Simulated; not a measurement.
**MnRh: density, localisation and related maps**

```
Mn Rh
1.0
     2.77893    0.00000    0.00000
     0.00000    2.77893    0.00000
     0.00000    0.00000    3.56000
Mn Rh
1 1
Direct
  0.00000 0.00000 0.00000
  0.50000 0.50000 0.50000
```

Space group P4/mmm; started from the MnRh prototype; spin-polarised.

These are results of an electronic-structure code, DFT PBE, scalar-relativistic, plane waves, PAW, not measurements.

The density is the valence pseudo-density of a PAW calculation; it isn't the true density close to the nuclei.

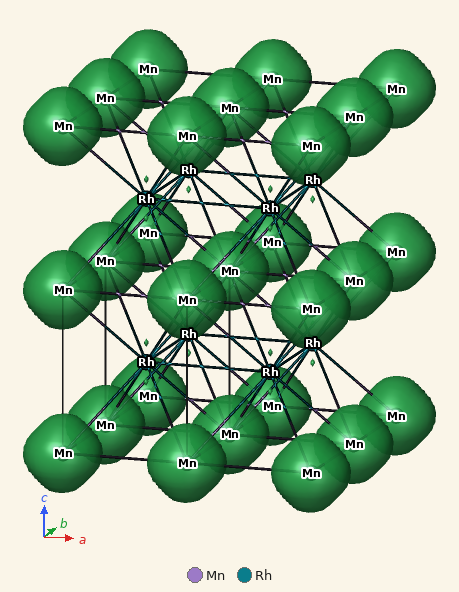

Figure 1. Isosurfaces of the spin density at +0.3 (green) and −0.3 e/Å³ (red), seen slightly off an axis. Sticks mark near contacts.

Q: Where is the spin, and how is it ordered?

A: The spin density sits on Mn: +3.2 μB in one cell of 2 atoms, with smaller moments on other sites: Rh (up to +0.08 μB): parallel moments, as they must be, since the calculation's own cell holds one magnetic site. The cell of the calculation (2 atoms) carries 3.4 μB of net spin moment. Only one sign reaches the isovalue.

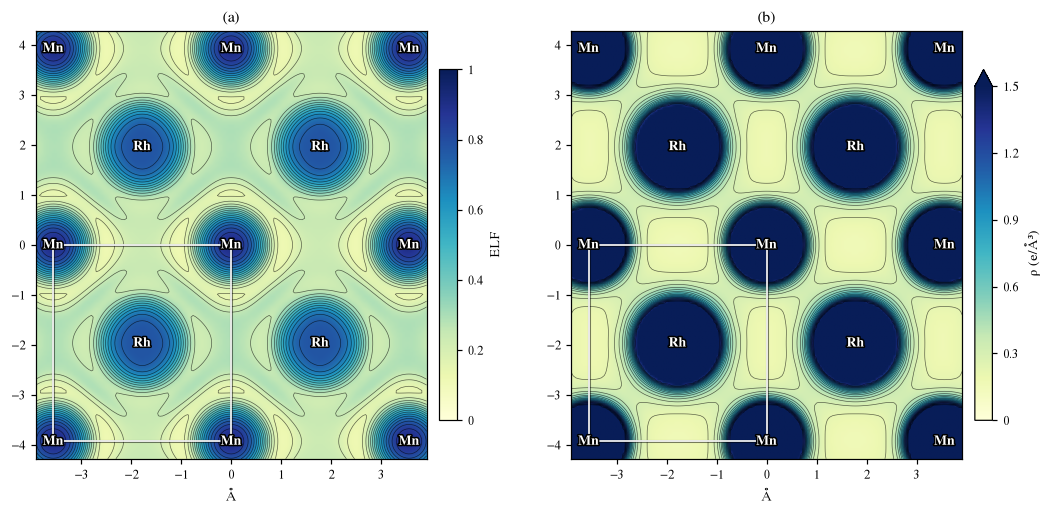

Figure 2. (a) ELF; (b) valence pseudo-density on the (11̄0) plane of the conventional cell.

Q: Describe what can be read from this map.

A:
- Atoms in the plane: Mn and Rh.
- Mn–Rh (2.65 Å): ρ is about 0.33 e/Å³ halfway; the ELF is about 0.30 at the midpoint; no shared electron pair shows on this line.
- Between the atoms the lowest density in this plane is 0.16 e/Å³.
- The features right at Mn and Rh lie inside the PAW spheres, where the map follows smoothed inner orbitals and isn't to be read closely.

Q: Metal or insulator at this level of theory?

A: It is gapless in this calculation (a metal or semimetal).

Run time: the PBE single point behind this (2 atoms in its input) needed 12 s of wall time on 4 threads of Arm Neoverse V1, with a peak memory of 0.75 GiB. Command: `dft run input.yaml --threads 4 --pin off --max-ram 9216MiB --backend cpu --events-out ev --progress --plain --runs-dir out`. The host was shared with other jobs. The program was a development build.
